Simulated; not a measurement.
# C₂H₅BO: one molecule under many settings

How do the results and run time of C₂H₅BO respond when the settings are drawn wide?

Computed with an electronic-structure code, Gaussian basis. Level: the settings change from run to run.

## (1) The relaxed structure

The geometry comes from an earlier relaxation with PBE0-D4 in a triple-zeta def2 set; it is a stationary point, not always the lowest conformer.

9 atoms, charge 0, spin multiplicity 1.

Atoms are counted from 1 here; the program's logs count them from 0.

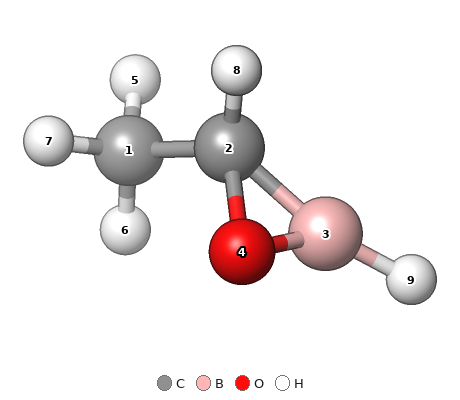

The geometry (carbon grey, boron pink, oxygen red, hydrogen white); atoms are numbered from 1 in the order of the file.

## (2) PBE0-DH/ANO-RCC-VTZP

This run has density fitting with cc-pVTZ-jkfit, a grid of angular degree 23, finite nuclei, a point charge of 2.00 e beside it.

Contents of in.yaml:

```yaml
crystal:
  periodic: [false, false, false]
  atoms:
    - {symbol: C, position_ang: [0.093395, 0.693793, -0.893578]}
    - {symbol: C, position_ang: [0.105443, -0.539933, -0.046787]}
    - {symbol: B, position_ang: [-0.425889, -0.627587, 1.366888]}
    - {symbol: O, position_ang: [0.878758, -0.413511, 1.243549]}
    - {symbol: H, position_ang: [-0.627425, 0.567269, -1.706191]}
    - {symbol: H, position_ang: [-0.198591, 1.576336, -0.321333]}
    - {symbol: H, position_ang: [1.073319, 0.882638, -1.341593]}
    - {symbol: H, position_ang: [0.394429, -1.449333, -0.570803]}
    - {symbol: H, position_ang: [-1.205041, -0.735872, 2.252749]}
basis:
  gaussian: {orbitals: ANO-RCC-VTZP, fitting: {mean_field: cc-pVTZ-jkfit}, final_grid: {core_spheres: 8, valence_spheres: 7, degree: 23}, nuclear_model: gaussian, point_charges: [{charge: 2.00, position_ang: [5.357, -0.094, -0.335]}]}
hamiltonian: {xc: {name: PBE0-DH}}
output: {forces: true}
```

The run is started by

```bash
dft run in.yaml --threads 2 --pin off --events-out ev --progress --plain --max-ram 4352MiB
```

Standard output:

```text
Functional definition: PBE0-DH
  name "PBE0-DH"
  cite "Brémond & Adamo, J. Chem. Phys. 135, 024106 (2011) doi:10.1063/1.3604569"
  cite "Perdew, Burke & Ernzerhof, Phys. Rev. Lett. 77, 3865 (1996) doi:10.1103/PhysRevLett.77.3865"
  parameter a = 1/2
  parameter c = 1/8
  exchange = (1 - a)*pbe_x + a*exact_x
  correlation = (1 - c)*pbe_c + c*(mp2_os + mp2_ss)
466 factors; integrals over basis functions are off by at most 3.9e-1 eV
mean field evaluation 1: about -4870.1162 eV, gradient 4.8e1 eV
mean field evaluation 2: about -4870.1156 eV, gradient 4.8e1 eV
mean field evaluation 4: about -4874.7724 eV, gradient 9.2e0 eV
mean field evaluation 8: about -4874.9233 eV, gradient 1.2e-1 eV
mean field evaluation 16: about -4874.9233 eV, gradient 3.5e-6 eV
mean field -4874.92329274 eV, -179.1501266665 hartree, gradient 3.5e-6 eV, S^2 0.000000; 0 other end points of the search recorded, 0 dependent functions left out
4 core orbitals not correlated: weight in the atoms' cores, before any rotation towards them, 1.000 or more for the frozen orbitals, at most 0.000 for the correlated occupied ones
reference -4874.92332097 eV, -179.1501277038 hartree; 11, 11 occupied and 175, 175 virtual orbitals, 466 factors
second order -22.57458116 eV of doubles, -0.00000000 eV of singles
the calculation of the forces begins
Total energy: -4877.74514361 eV, -179.2538277733 hartree
Relativity: scalar
Atom 0 at     0.093395     0.693793    -0.893578 Å, force    -0.198391    -0.002904     0.165600 eV/Å
Atom 1 at     0.105443    -0.539933    -0.046787 Å, force    -0.013270    -0.036217    -0.110301 eV/Å
Atom 2 at    -0.425889    -0.627587     1.366888 Å, force    -0.451211    -0.062654     0.174625 eV/Å
Atom 3 at     0.878758    -0.413511     1.243549 Å, force     0.695246     0.072332    -0.177328 eV/Å
Atom 4 at    -0.627425     0.567269    -1.706191 Å, force     0.165748     0.038426     0.118978 eV/Å
Atom 5 at    -0.198591     1.576336    -0.321333 Å, force     0.049967    -0.134940    -0.117819 eV/Å
Atom 6 at     1.073319     0.882638    -1.341593 Å, force    -0.013160     0.040099    -0.085813 eV/Å
Atom 7 at     0.394429    -1.449333    -0.570803 Å, force    -0.128646     0.070223     0.103450 eV/Å
Atom 8 at    -1.205041    -0.735872     2.252749 Å, force     0.132682     0.016106    -0.199369 eV/Å
Dipole moment:    -0.609407    -0.019008    -0.151545 e Å
```

It took 6 s on 2 threads of Arm Neoverse V2, shared host.

Largest force 0.721 eV/Å, dipole 3.02 D.

## (3) r2SCAN0/cc-pVTZ-DK

Set apart from the defaults: density fitting with def2-universal-jkfit, D3(BJ) with three-body dispersion, relativity set to scalar.

Edit in.yaml of step 2 so:

```diff
@@ -13,4 +13,3 @@
 basis:
-  gaussian: {orbitals: ANO-RCC-VTZP, fitting: {mean_field: cc-pVTZ-jkfit}, final_grid: {core_spheres: 8, valence_spheres: 7, degree: 23}, nuclear_model: gaussian, point_charges: [{charge: 2.00, position_ang: [5.357, -0.094, -0.335]}]}
-hamiltonian: {xc: {name: PBE0-DH}}
-output: {forces: true}
+  gaussian: {orbitals: cc-pVTZ-DK, fitting: {mean_field: def2-universal-jkfit}}
+hamiltonian: {xc: {name: r2SCAN0}, dispersion: d3bjatm, pseudopotentials: {relativity: scalar}}
```

Same command.

Standard output:

```text
Functional definition: r2SCAN0
  name "r2SCAN0"
  cite "Bursch, Neugebauer, Ehlert & Grimme, J. Chem. Phys. 156, 134105 (2022) doi:10.1063/5.0086040"
  cite "Furness, Kaplan, Ning, Perdew & Sun, J. Phys. Chem. Lett. 11, 8208 (2020) doi:10.1021/acs.jpclett.0c02405"
  cite "Furness, Kaplan, Ning, Perdew & Sun, J. Phys. Chem. Lett. 11, 9248 (2020) doi:10.1021/acs.jpclett.0c03077"
  parent r2scan
  parameter a = 0.25
  parameter k0 = 0.174
  parameter k1 = 0.065
  parameter a1 = 4.9479
  exchange = (1 - a)*r2scan_x(k0 = k0, k1 = k1, a1 = a1) + a*exact_x
  correlation = r2scan_c
392 factors; integrals over basis functions are off by at most 9.4e-1 eV
mean field evaluation 1: about -4873.7968 eV, gradient 5.1e1 eV
mean field evaluation 2: about -4871.0693 eV, gradient 6.4e1 eV
mean field evaluation 4: about -4879.2359 eV, gradient 3.4e0 eV
mean field evaluation 8: about -4879.2646 eV, gradient 5.9e-2 eV
mean field -4879.26458854 eV, -179.3096663447 hartree, gradient 2.4e-5 eV, S^2 0.000000; 0 other end points of the search recorded, 0 dependent functions left out
reference -4879.26459740 eV, -179.3096666701 hartree; 15, 15 occupied and 175, 175 virtual orbitals, 392 factors
Total energy: -4879.30421607 eV, -179.3111226293 hartree
Relativity: scalar
```

Run time: 2.7 s. Hardware: 2 threads of Arm Neoverse V2, shared host.

## (4) r2SCAN50/def2-mTZVPP

Options: multiplicity 3, atoms shaken by 0.08 Å, the search for lower states set to light.

Contents of in.yaml:

```yaml
crystal:
  periodic: [false, false, false]
  atoms:
    - {symbol: C, position_ang: [0.155300, 0.824631, -0.858231]}
    - {symbol: C, position_ang: [0.207276, -0.517493, -0.025534]}
    - {symbol: B, position_ang: [-0.384079, -0.549574, 1.291186]}
    - {symbol: O, position_ang: [0.787648, -0.468770, 1.299415]}
    - {symbol: H, position_ang: [-0.538528, 0.506647, -1.605458]}
    - {symbol: H, position_ang: [-0.038518, 1.683999, -0.271381]}
    - {symbol: H, position_ang: [1.182241, 0.860618, -1.381881]}
    - {symbol: H, position_ang: [0.564607, -1.679404, -0.508977]}
    - {symbol: H, position_ang: [-1.165445, -0.849223, 2.250730]}
basis:
  gaussian: {orbitals: def2-mTZVPP}
magnetization: {spin_polarized: true, initial_magnetization: 2}
hamiltonian: {xc: {name: r2SCAN50}}
scf: {lower_state_search: light}
```

Launched as before.

Standard output:

```text
Functional definition: r2SCAN50
  name "r2SCAN50"
  cite "Bursch, Neugebauer, Ehlert & Grimme, J. Chem. Phys. 156, 134105 (2022) doi:10.1063/5.0086040"
  cite "Furness, Kaplan, Ning, Perdew & Sun, J. Phys. Chem. Lett. 11, 8208 (2020) doi:10.1021/acs.jpclett.0c02405"
  cite "Furness, Kaplan, Ning, Perdew & Sun, J. Phys. Chem. Lett. 11, 9248 (2020) doi:10.1021/acs.jpclett.0c03077"
  parent r2scan
  parameter a = 0.5
  parameter k0 = 0.174
  parameter k1 = 0.065
  parameter a1 = 4.9479
  exchange = (1 - a)*r2scan_x(k0 = k0, k1 = k1, a1 = a1) + a*exact_x
  correlation = r2scan_c
1141 factors; their error is unknown
mean field evaluation 1: about -4863.4934 eV, gradient 3.4e1 eV
mean field evaluation 2: about -4863.7691 eV, gradient 3.6e1 eV
mean field evaluation 4: about -4868.5896 eV, gradient 2.1e0 eV
mean field evaluation 8: about -4868.6370 eV, gradient 1.5e-1 eV
mean field evaluation 16: about -4868.6582 eV, gradient 1.1e-3 eV
mean field -4868.65815118 eV, -178.9198869610 hartree, gradient 5.1e-5 eV, S^2 2.010032; 0 other end points of the search recorded, 0 dependent functions left out
reference -4868.65816009 eV, -178.9198872884 hartree; 16, 14 occupied and 90, 92 virtual orbitals, 1141 factors
Total energy: -4868.65816009 eV, -178.9198872884 hartree
```

Wall time 4.1 s (2 threads of Arm Neoverse V2, shared host).

⟨S²⟩ 2.010.

## (5) PBE0-DH/aug-cc-pVTZ

Set apart from the defaults: atoms shaken by 0.03 Å.

Contents of in.yaml:

```yaml
crystal:
  periodic: [false, false, false]
  atoms:
    - {symbol: C, position_ang: [0.065635, 0.679749, -0.880418]}
    - {symbol: C, position_ang: [0.082454, -0.494562, -0.094553]}
    - {symbol: B, position_ang: [-0.401600, -0.602882, 1.340413]}
    - {symbol: O, position_ang: [0.904600, -0.411810, 1.284429]}
    - {symbol: H, position_ang: [-0.677650, 0.546523, -1.693449]}
    - {symbol: H, position_ang: [-0.180596, 1.557234, -0.280686]}
    - {symbol: H, position_ang: [1.061169, 0.923829, -1.275262]}
    - {symbol: H, position_ang: [0.336859, -1.437498, -0.558948]}
    - {symbol: H, position_ang: [-1.204334, -0.754164, 2.280403]}
basis:
  gaussian: {orbitals: aug-cc-pVTZ}
hamiltonian: {xc: {name: PBE0-DH}}
output: {forces: true}
```

The command is unchanged.

Standard output:

```text
Functional definition: PBE0-DH
  name "PBE0-DH"
  cite "Brémond & Adamo, J. Chem. Phys. 135, 024106 (2011) doi:10.1063/1.3604569"
  cite "Perdew, Burke & Ernzerhof, Phys. Rev. Lett. 77, 3865 (1996) doi:10.1103/PhysRevLett.77.3865"
  parameter a = 1/2
  parameter c = 1/8
  exchange = (1 - a)*pbe_x + a*exact_x
  correlation = (1 - c)*pbe_c + c*(mp2_os + mp2_ss)
1704 factors; integrals over basis functions are off by at most 1.3e-3 eV
mean field evaluation 1: about -4865.7081 eV, gradient 5.2e1 eV
mean field evaluation 2: about -4865.7074 eV, gradient 5.2e1 eV
mean field evaluation 4: about -4871.2140 eV, gradient 1.1e1 eV
mean field evaluation 8: about -4871.4212 eV, gradient 7.4e-1 eV
mean field evaluation 16: about -4871.4225 eV, gradient 1.6e-4 eV
mean field -4871.42253250 eV, -179.0214761005 hartree, gradient 5.5e-6 eV, S^2 0.000000; 0 other end points of the search recorded, 0 dependent functions left out
4 core orbitals not correlated: weight in the atoms' cores, before any rotation towards them, 1.000 or more for the frozen orbitals, at most 0.000 for the correlated occupied ones
reference -4871.42255923 eV, -179.0214770829 hartree; 11, 11 occupied and 284, 284 virtual orbitals, 1704 factors
second order -23.13294772 eV of doubles, -0.00000000 eV of singles
the calculation of the forces begins
Total energy: -4874.31417770 eV, -179.1277421015 hartree
Atom 0 at     0.065635     0.679749    -0.880418 Å, force     0.357433     2.385031    -1.352332 eV/Å
Atom 1 at     0.082454    -0.494562    -0.094553 Å, force     0.138862    -2.481471     2.778069 eV/Å
Atom 2 at    -0.401600    -0.602882     1.340413 Å, force    -0.738836    -0.213038     1.300608 eV/Å
Atom 3 at     0.904600    -0.411810     1.284429 Å, force    -0.553239     0.059573    -1.235866 eV/Å
Atom 4 at    -0.677650     0.546523    -1.693449 Å, force     0.563061     0.292196     0.373381 eV/Å
Atom 5 at    -0.180596     1.557234    -0.280686 Å, force    -0.384301    -0.067916    -0.147277 eV/Å
Atom 6 at     1.061169     0.923829    -1.275262 Å, force    -0.318703    -0.255973    -0.396679 eV/Å
Atom 7 at     0.336859    -1.437498    -0.558948 Å, force     0.189970     0.085670    -0.204906 eV/Å
Atom 8 at    -1.204334    -0.754164     2.280403 Å, force     0.745752     0.195930    -1.114997 eV/Å
Dipole moment:    -0.252158     0.018468    -0.303103 e Å
```

Run time: 26 s. Hardware: 2 threads of Arm Neoverse V2, shared host; peak memory 1.2 GiB.

Largest force 3.728 eV/Å, dipole 1.90 D.

## (6) HSE06/6-31G*

Set apart from the defaults: unrestricted orbitals, atoms shaken by 0.08 Å, D3(BJ) dispersion.

Contents of in.yaml:

```yaml
crystal:
  periodic: [false, false, false]
  atoms:
    - {symbol: C, position_ang: [-0.004310, 0.528671, -0.778304]}
    - {symbol: C, position_ang: [0.003010, -0.425758, 0.006644]}
    - {symbol: B, position_ang: [-0.433463, -0.607495, 1.302931]}
    - {symbol: O, position_ang: [0.999655, -0.558159, 1.320266]}
    - {symbol: H, position_ang: [-0.586306, 0.693036, -1.752929]}
    - {symbol: H, position_ang: [-0.111326, 1.561953, -0.326959]}
    - {symbol: H, position_ang: [1.049411, 0.793999, -1.330097]}
    - {symbol: H, position_ang: [0.542029, -1.358911, -0.453709]}
    - {symbol: H, position_ang: [-1.230745, -0.871242, 2.220431]}
basis:
  gaussian: {orbitals: "6-31G*"}
magnetization: {spin_polarized: true, initial_magnetization: 0}
hamiltonian: {xc: {name: HSE06}, dispersion: d3bj}
```

Launched as before.

Standard output:

```text
Functional definition: HSE06
  name "HSE06"
  cite "Heyd, Scuseria & Ernzerhof, J. Chem. Phys. 118, 8207 (2003) doi:10.1063/1.1564060"
  cite "Krukau, Vydrov, Izmaylov & Scuseria, J. Chem. Phys. 125, 224106 (2006) doi:10.1063/1.2404663"
  cite "Heyd & Scuseria, J. Chem. Phys. 120, 7274 (2004) doi:10.1063/1.1668634"
  cite "Ernzerhof & Perdew, J. Chem. Phys. 109, 3313 (1998) doi:10.1063/1.476928"
  cite "Perdew, Burke & Ernzerhof, Phys. Rev. Lett. 77, 3865 (1996) doi:10.1103/PhysRevLett.77.3865"
  parent pbe
  parameter a = 0.25
  parameter omega = 0.11/bohr
  # The whole range is PBE's own exchange, as in plane waves. The composition of these papers is wPBEh.
  exchange = pbe_x - a*pbe_x_sr(omega) + a*exact_x_sr(omega)
  correlation = pbe_c
712 factors; integrals over basis functions are off by at most 1.0e-3 eV
96 factors; integrals over basis functions are off by at most 2.7e-7 eV
mean field evaluation 1: about -4862.5757 eV, gradient 3.7e1 eV
mean field evaluation 2: about -4851.5776 eV, gradient 6.2e1 eV
mean field evaluation 4: about -4868.7519 eV, gradient 3.6e0 eV
mean field evaluation 8: about -4868.8148 eV, gradient 2.6e-2 eV
mean field evaluation 16: about -4868.8148 eV, gradient 2.5e-5 eV
mean field -4868.81475717 eV, -178.9256421249 hartree, gradient 2.5e-5 eV, S^2 0.000000; 0 other end points of the search recorded, 0 dependent functions left out
reference -4868.81477777 eV, -178.9256428819 hartree; 15, 15 occupied and 55, 55 virtual orbitals, 712 factors
Total energy: -4868.89497395 eV, -178.9285900372 hartree
```

It took 1.4 s on 2 threads of Arm Neoverse V2, shared host.

⟨S²⟩ 0.000.

[end of part 1 of 2]
